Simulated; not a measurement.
**Geometry relaxation of Mg4O (part 1 of 2)**

Mg4O (slab, 5 atoms in the cell), computed with DFT PBEsol, scalar-relativistic, plane waves, PAW, no spin polarisation.

The structure derives from an entry of the Crystallography Open Database. The input holds or restrains some coordinates. Forces given for the steps count only the free coordinates. Figures and captions count atoms from 1; the log counts them from 0 in places.

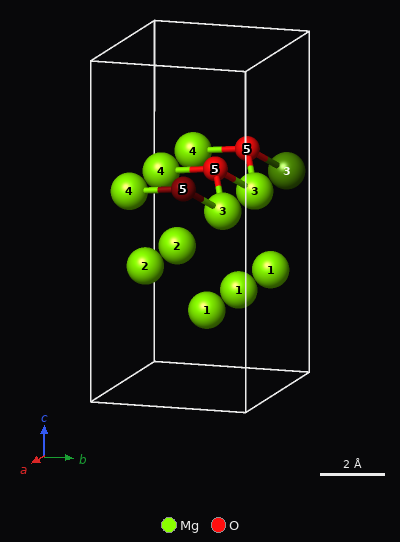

The starting structure (ball-and-stick view of the 2 × 1 repeat of the cell, with the vacuum cut short, seen slightly off an axis; neighbours outside the cell are drawn fainter; atoms are numbered from 1 in the order of the input). An atom can appear more than once, as a periodic image.

### Key numbers

```json
{"quantity": "outcome", "value": "converged under the restraints of the input"}
{"quantity": "electrons treated", "value": "46"}
{"quantity": "free energy", "value": "−8208.2825 eV"}
{"quantity": "work function, top face", "value": "4.40 eV"}
{"quantity": "work function, bottom face", "value": "3.64 eV"}
{"quantity": "Fermi energy", "value": "−0.966 eV"}
{"quantity": "gap on the k-point mesh", "value": "none (metallic)"}
{"quantity": "final volume", "value": "311.66 Å³"}
{"quantity": "work function (upper face)", "value": "4.40 eV"}
{"quantity": "largest force (length of the vector) at the end, held atoms and coordinates included", "value": "2.784 eV/Å"}
{"quantity": "hardware", "value": "1 thread of Intel Xeon (Granite Rapids), 64 GiB of memory available, shared host"}
{"quantity": "wall time", "value": "29 s"}
{"quantity": "peak memory", "value": "0.53 GiB"}
```

### Remarks

The program warns: the exchange-correlation potential is rough where the density is thin.

### The input
```yaml
crystal:
  lattice:
    - [3.1881999939, 0.0, 0.0]
    - [0.0, 5.1084658709, 0.0]
    - [0.0, 0.0, 19.1358427726]
  atoms:
    - { symbol: Mg, position: [0.0, 0.75, 0.2090318178] }
    - { symbol: Mg, position: [0.5, 0.25, 0.2571276385] }
    - { symbol: Mg, position: [0.5, 0.75, 0.3576109084] }
    - { symbol: Mg, position: [0.0, 0.25, 0.3990335238] }
    - { symbol: O, position: [0.125, 0.625, 0.4136657511] }
basis:
  ecutwfc: 420
kpoints:
  mp_grid: { grid: [8, 5, 1] }
hamiltonian:
  xc: pbesol
scf:
  occupations: { method: gaussian, width: 0.1 }
output:
  forces: true
  eigenvalues: true
  write_density: true
  write_potential: true
  elf: true
  volumetric_format: npy
relax:
  adjacent_minimum: "off"
  f_tol: 0.025
  max_steps: 16
  constraints: [{ sites: [0, 1, 2, 3] }, { sites: [4], fix: xy }]
efield:
  axis: 3
  dipole_correction: true
  ramp_width: 0.04
```

Launched with:
```bash
dft run input.yaml --threads 1 --pin off --max-ram 3072MiB --backend cpu --events-out ev --progress --plain --runs-dir out
```

### Log
```
Engine: dft, x86_64-unknown-linux-gnu
Pseudopotentials: kind: paw
Pseudopotential: Mg, paw, valence charge 10, recommended cutoff 420 eV (normal), Mg.paw
Pseudopotential: O, paw, valence charge 6, recommended cutoff 420 eV (normal), O.paw
Functional definition: PBEsol
  exchange = pbesol_x
  correlation = pbesol_c
Crystal: 5 atoms, lattice volume = 311.662 Å³
Basis set: ecut = 420 eV, 6081 PW (Γ), exchange–correlation on 48×72×256 points (8 copies of the dense FFT grid, shifted against one another)
Bands: 28, of which v1, the nominal top of the filled ones, is band 23 counted from 1 (22 counted from 0)
Symmetry: 1 space group operations
Space group: P1 (ITA 1), of the structure as read, at distance tolerance 6.8e-5 Å
k-points: 21 of 40 (time reversal used)
Non-local potential: Mg, projectors of the file, l = 0: 3, l = 1: 2, l = 2: 1
Non-local potential: O, projectors of the file, l = 0: 2, l = 1: 2, l = 2: 1
PAW form: soft (Blöchl's): semilocal exchange-correlation on the pseudo side does not see the compensation charge
PAW frozen core: Mg, regenerated for the run's functional, and the local potential with it (the file was generated under x = pbe(κ = 0.804, μ = 0.2195149727645171), c = pbe(β = 0.06672455060314922))
PAW frozen core: O, regenerated for the run's functional, and the local potential with it (the file was generated under x = pbe(κ = 0.804, μ = 0.2195149727645171), c = pbe(β = 0.06672455060314922))
PAW one-centre angular grid: Mg, 110 points (default); XC on 64 Gauss nodes
PAW one-centre angular grid: O, 110 points (default); XC on 64 Gauss nodes
Initial density: superposition of atomic densities (neutral atoms: chi_scale 0, normalization atom), corrected by the library's trained network
Initial wavefunctions: pseudopotential atomic-orbital guess
Functional: x = pbesol(κ = 0.804, μ = 0.12345679012345678), c = pbesol(β = 0.046)
SCF iter   1: F=—  HF=-8208.273409 eV  |F-HF|=—  |Δ(HF+E_count)|=         —  Δρ=4.97e-3  dr2=8.76e-2  ethr=1.77e-3  p=-0.047 e·Å  D=-2.71e-2 V/Å  ΔV_dip=0.52 eV  dr2_dipole=2.45e-3  V_vac-E_F(+/−)=4.17/3.65 eV  ⟨swp⟩=10.8  Hψ=3297  notcnv=0
efield: sawtooth ramp at fractional position 0.7913 (placed from the atoms, in the widest stretch of the axis that holds none; the zero of the levels goes with the place), width 0.0400; the density the first Hamiltonian is built on has a dipole p = -0.047 e·Å; the dipole correction subtracts the counter field D = -2.71e-2 V/Å, which shifts the + side's vacuum level by +0.52 eV against the − side's; the planar-averaged density in the ramp window peaks in size at 2.5e-5 e/Å³
preconditioner: auto → LDOS  [metal: Δε(μ)=0.061 eV  Ē_g=4.953 eV  σ=0.100 eV  W_gap=0.33  n_scr=32 (ndim 8)  ℏωp=7.3 eV  f_vac=0.614  D(μ)=3.47/eV (n_scr^D=18)  β→1.0]
SCF iter   2: F=—  HF=-8208.260995 eV  |F-HF|=—  |Δ(HF+E_count)|=   1.24e-2  Δρ=1.59e-3  dr2=9.76e-3  ethr=1.90e-4  p=-0.061 e·Å  D=-3.57e-2 V/Å  ΔV_dip=0.68 eV  dr2_dipole=1.43e-3  V_vac-E_F(+/−)=4.32/3.64 eV  ⟨swp⟩=2.0  Hψ=995  notcnv=0  defer=12
SCF iter   3: F=—  HF=-8208.259439 eV  |F-HF|=—  |Δ(HF+E_count)|=   1.56e-3  Δρ=7.93e-4  dr2=2.54e-3  ethr=2.12e-5  p=-0.055 e·Å  D=-3.20e-2 V/Å  ΔV_dip=0.61 eV  dr2_dipole=1.64e-4  V_vac-E_F(+/−)=4.25/3.63 eV  ⟨swp⟩=3.0  Hψ=1079  notcnv=0  defer=12
SCF iter   4: F=—  HF=-8208.259218 eV  |F-HF|=—  |Δ(HF+E_count)|=   2.21e-4  Δρ=2.76e-4  dr2=3.44e-4  ethr=5.52e-6  p=-0.053 e·Å  D=-3.07e-2 V/Å  ΔV_dip=0.59 eV  dr2_dipole=1.89e-5  V_vac-E_F(+/−)=4.22/3.63 eV  ⟨swp⟩=2.0  Hψ=686  notcnv=0  defer=12
SCF iter   5: F=—  HF=-8208.259181 eV  |F-HF|=—  |Δ(HF+E_count)|=   3.71e-5  Δρ=6.94e-5  dr2=2.20e-5  ethr=7.49e-7  p=-0.052 e·Å  D=-3.04e-2 V/Å  ΔV_dip=0.58 eV  dr2_dipole=1.50e-6  V_vac-E_F(+/−)=4.21/3.63 eV  ⟨swp⟩=2.0  Hψ=692  notcnv=0  defer=12
SCF iter   6: F=-8208.259184 eV  HF=-8208.259184 eV  |F-HF|=8.53e-9  |Δ(HF+E_count)|=   2.89e-6  Δρ=2.08e-5  dr2=2.05e-6  ethr=3.40e-8  p=-0.052 e·Å  D=-3.03e-2 V/Å  ΔV_dip=0.58 eV  dr2_dipole=6.33e-8  V_vac-E_F(+/−)=4.21/3.63 eV  ⟨swp⟩=18.3  Hψ=5626  notcnv=0
SCF 1 converged in 6 iterations: F = -8208.259184 eV  dr2 = 2.05e-6
  greatest PAW one-centre occupation: 1.000 electrons in one spin orbital (limit 2), on the Mg atom at site 2 (counted from 0), in its partial waves of l = 0
relax step   1: F+E_penalty+E_count = -8208.25918394 eV  Δ(F+E_penalty+E_count) = +0.000e0 eV  max|allowed force component| = 7.051e-1 eV/Å  Δτ_max = 0.0000 Å  (6 SCF iters, dr2 threshold 1.56e-5 eV, accepted)
Initial density: handed on by an earlier stage of this run
Initial wavefunctions: those handed on with the density
iter 1 solved again at ethr=1.06e-5 eV; its pass at ethr=3.10e-3 eV (dr2=4.88e-3 eV) is discarded
SCF iter   1: F=—  HF=-8208.276057 eV  |F-HF|=—  |Δ(HF+E_count)|=         —  Δρ=1.05e-3  dr2=4.95e-3  ethr=1.06e-5  p=-0.052 e·Å  D=-3.03e-2 V/Å  ΔV_dip=0.58 eV  dr2_dipole=2.48e-4  V_vac-E_F(+/−)=4.22/3.64 eV  ⟨swp⟩=2.0  Hψ=1834  notcnv=0  defer=12
efield: sawtooth ramp at fractional position 0.7913 (handed on by an earlier solve), width 0.0400; the density the first Hamiltonian is built on has a dipole p = -0.052 e·Å; the dipole correction subtracts the counter field D = -3.03e-2 V/Å, which shifts the + side's vacuum level by +0.58 eV against the − side's; the planar-averaged density in the ramp window peaks in size at 2.9e-6 e/Å³
preconditioner: auto → LDOS  [metal: Δε(μ)=0.056 eV  Ē_g=4.990 eV  σ=0.100 eV  W_gap=0.30  n_scr=32 (ndim 8)  ℏωp=7.3 eV  f_vac=0.615  D(μ)=4.11/eV (n_scr^D=18)  β→1.0]
SCF iter   2: F=—  HF=-8208.274525 eV  |F-HF|=—  |Δ(HF+E_count)|=   1.53e-3  Δρ=5.44e-4  dr2=1.13e-3  ethr=1.06e-5  p=-0.059 e·Å  D=-3.45e-2 V/Å  ΔV_dip=0.66 eV  dr2_dipole=6.12e-5  V_vac-E_F(+/−)=4.30/3.64 eV  ⟨swp⟩=2.0  Hψ=749  notcnv=0  defer=12
SCF iter   3: F=—  HF=-8208.274285 eV  |F-HF|=—  |Δ(HF+E_count)|=   2.40e-4  Δρ=6.34e-5  dr2=2.14e-5  ethr=2.47e-6  p=-0.058 e·Å  D=-3.37e-2 V/Å  ΔV_dip=0.65 eV  dr2_dipole=1.07e-6  V_vac-E_F(+/−)=4.28/3.64 eV  ⟨swp⟩=2.0  Hψ=724  notcnv=0  defer=12
SCF iter   4: F=-8208.274287 eV  HF=-8208.274290 eV  |F-HF|=2.89e-6  |Δ(HF+E_count)|=   4.67e-6  Δρ=2.25e-5  dr2=5.21e-6  ethr=4.66e-8  p=-0.058 e·Å  D=-3.39e-2 V/Å  ΔV_dip=0.65 eV  dr2_dipole=8.29e-7  V_vac-E_F(+/−)=4.29/3.64 eV  ⟨swp⟩=18.1  Hψ=5481  notcnv=0
SCF 2 converged in 4 iterations: F = -8208.274287 eV  dr2 = 5.21e-6
relax step   2: F+E_penalty+E_count = -8208.27428722 eV  Δ(F+E_penalty+E_count) = -1.510e-2 eV  max|allowed force component| = 4.143e-1 eV/Å  Δτ_max = 0.0270 Å  (4 SCF iters, dr2 threshold 3.11e-5 eV, accepted)
SCF iter   1: F=—  HF=-8208.286162 eV  |F-HF|=—  |Δ(HF+E_count)|=         —  Δρ=1.50e-3  dr2=9.97e-3  ethr=2.26e-4  p=-0.058 e·Å  D=-3.39e-2 V/Å  ΔV_dip=0.65 eV  dr2_dipole=4.62e-4  V_vac-E_F(+/−)=4.29/3.64 eV  ⟨swp⟩=2.0  Hψ=1163  notcnv=0  defer=12
efield: sawtooth ramp at fractional position 0.7913 (handed on by an earlier solve), width 0.0400; the density the first Hamiltonian is built on has a dipole p = -0.058 e·Å; the dipole correction subtracts the counter field D = -3.39e-2 V/Å, which shifts the + side's vacuum level by +0.65 eV against the − side's; the planar-averaged density in the ramp window peaks in size at 2.5e-6 e/Å³
preconditioner: auto → LDOS  [metal: Δε(μ)=0.060 eV  Ē_g=4.951 eV  σ=0.100 eV  W_gap=0.32  n_scr=32 (ndim 8)  ℏωp=7.3 eV  f_vac=0.615  D(μ)=4.14/eV (n_scr^D=18)  β→1.0]
SCF iter   2: F=—  HF=-8208.282943 eV  |F-HF|=—  |Δ(HF+E_count)|=   3.22e-3  Δρ=7.60e-4  dr2=2.16e-3  ethr=2.17e-5  p=-0.069 e·Å  D=-4.03e-2 V/Å  ΔV_dip=0.77 eV  dr2_dipole=9.23e-5  V_vac-E_F(+/−)=4.42/3.65 eV  ⟨swp⟩=2.0  Hψ=940  notcnv=0  defer=12
SCF iter   3: F=—  HF=-8208.282523 eV  |F-HF|=—  |Δ(HF+E_count)|=   4.20e-4  Δρ=1.03e-4  dr2=5.38e-5  ethr=4.69e-6  p=-0.068 e·Å  D=-3.93e-2 V/Å  ΔV_dip=0.75 eV  dr2_dipole=8.65e-7  V_vac-E_F(+/−)=4.40/3.64 eV  ⟨swp⟩=2.0  Hψ=760  notcnv=0  defer=12
SCF iter   4: F=—  HF=-8208.282529 eV  |F-HF|=—  |Δ(HF+E_count)|=   5.84e-6  Δρ=3.87e-5  dr2=1.28e-5  ethr=2.33e-8  p=-0.068 e·Å  D=-3.96e-2 V/Å  ΔV_dip=0.76 eV  dr2_dipole=1.36e-6  V_vac-E_F(+/−)=4.40/3.64 eV  ⟨swp⟩=18.9  Hψ=5778  notcnv=0
SCF iter   5: F=-8208.282528 eV  HF=-8208.282531 eV  |F-HF|=2.52e-6  |Δ(HF+E_count)|=   1.56e-6  Δρ=2.17e-5  dr2=3.41e-6  ethr=2.33e-8  p=-0.068 e·Å  D=-3.97e-2 V/Å  ΔV_dip=0.76 eV  dr2_dipole=5.62e-7  V_vac-E_F(+/−)=4.40/3.64 eV  ⟨swp⟩=13.9  Hψ=4926  notcnv=0
SCF 3 converged in 5 iterations: F = -8208.282528 eV  dr2 = 3.41e-6
  Residual-converged pass: ⟨swp⟩=1.0  Hψ=672  notcnv=0  max |occ|·‖R‖ = 7.0e-9 eV (tolerance 1.0e-8 eV)  dr2=3.41e-6  dr2_onsite=5.78e-8  max |Δocc| = 6.3e-11
relax step   3: F+E_penalty+E_count = -8208.28252808 eV  Δ(F+E_penalty+E_count) = -8.241e-3 eV  max|allowed force component| = 8.837e-3 eV/Å  Δτ_max = 0.0392 Å  (5 SCF iters, dr2 threshold 1.07e-5 eV, accepted)
iter 1 solved again at ethr=7.34e-9 eV; its pass at ethr=3.10e-3 eV (dr2=3.38e-6 eV) is discarded
SCF iter   1: F=—  HF=-8208.282525 eV  |F-HF|=—  |Δ(HF+E_count)|=         —  Δρ=2.17e-5  dr2=3.37e-6  ethr=7.34e-9  p=-0.068 e·Å  D=-3.97e-2 V/Å  ΔV_dip=0.76 eV  dr2_dipole=5.59e-7  V_vac-E_F(+/−)=4.40/3.64 eV  ⟨swp⟩=1.0  Hψ=1680  notcnv=0
efield: sawtooth ramp at fractional position 0.7913 (handed on by an earlier solve), width 0.0400; the density the first Hamiltonian is built on has a dipole p = -0.068 e·Å; the dipole correction subtracts the counter field D = -3.97e-2 V/Å, which shifts the + side's vacuum level by +0.76 eV against the − side's; the planar-averaged density in the ramp window peaks in size at 2.4e-6 e/Å³
preconditioner: auto → LDOS  [metal: Δε(μ)=0.061 eV  Ē_g=4.960 eV  σ=0.100 eV  W_gap=0.33  n_scr=32 (ndim 8)  ℏωp=7.3 eV  f_vac=0.615  D(μ)=4.07/eV (n_scr^D=18)  β→1.0]
SCF iter   2: F=—  HF=-8208.282531 eV  |F-HF|=—  |Δ(HF+E_count)|=   6.08e-6  Δρ=1.02e-5  dr2=7.24e-7  ethr=7.33e-9  p=-0.068 e·Å  D=-3.97e-2 V/Å  ΔV_dip=0.76 eV  dr2_dipole=1.14e-7  V_vac-E_F(+/−)=4.40/3.64 eV  ⟨swp⟩=2.0  Hψ=716  notcnv=0
SCF iter   3: F=—  HF=-8208.282531 eV  |F-HF|=—  |Δ(HF+E_count)|=   1.08e-7  Δρ=6.26e-6  dr2=2.97e-7  ethr=1.57e-9  p=-0.068 e·Å  D=-3.97e-2 V/Å  ΔV_dip=0.76 eV  dr2_dipole=5.87e-8  V_vac-E_F(+/−)=4.40/3.64 eV  ⟨swp⟩=2.0  Hψ=718  notcnv=0
SCF iter   4: F=-8208.282531 eV  HF=-8208.282531 eV  |F-HF|=3.38e-9  |Δ(HF+E_count)|=   3.28e-8  Δρ=1.16e-6  dr2=7.29e-9  ethr=2.17e-10  p=-0.068 e·Å  D=-3.97e-2 V/Å  ΔV_dip=0.76 eV  dr2_dipole=1.79e-9  V_vac-E_F(+/−)=4.40/3.64 eV  ⟨swp⟩=9.1  Hψ=3855  notcnv=0
SCF 4 converged in 4 iterations: F = -8208.282531 eV  dr2 = 7.29e-9
relax step   4: F+E_penalty+E_count = -8208.28253090 eV  Δ(F+E_penalty+E_count) = -2.812e-6 eV  max|allowed force component| = 9.183e-3 eV/Å  Δτ_max = 0.0000 Å  (4 SCF iters, accepted)
```

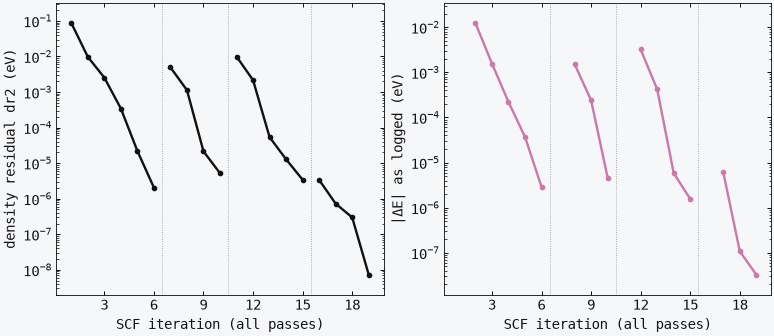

Convergence of the self-consistent field: density residual dr2 and size of the energy change against the SCF iteration. The dotted lines part the SCF passes of the relaxation: geometry steps, rejected trials and re-solves on a re-selected basis. The passes take 6, 4, 5 and 4 iterations.

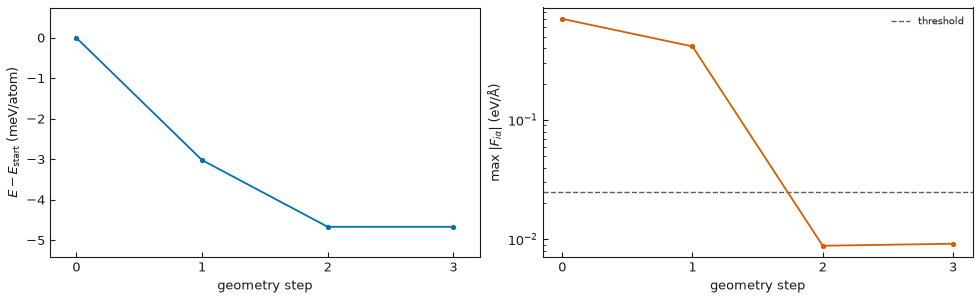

Progress of the restrained relaxation, step by step (the first geometry is step 0 here and step 1 in the log).
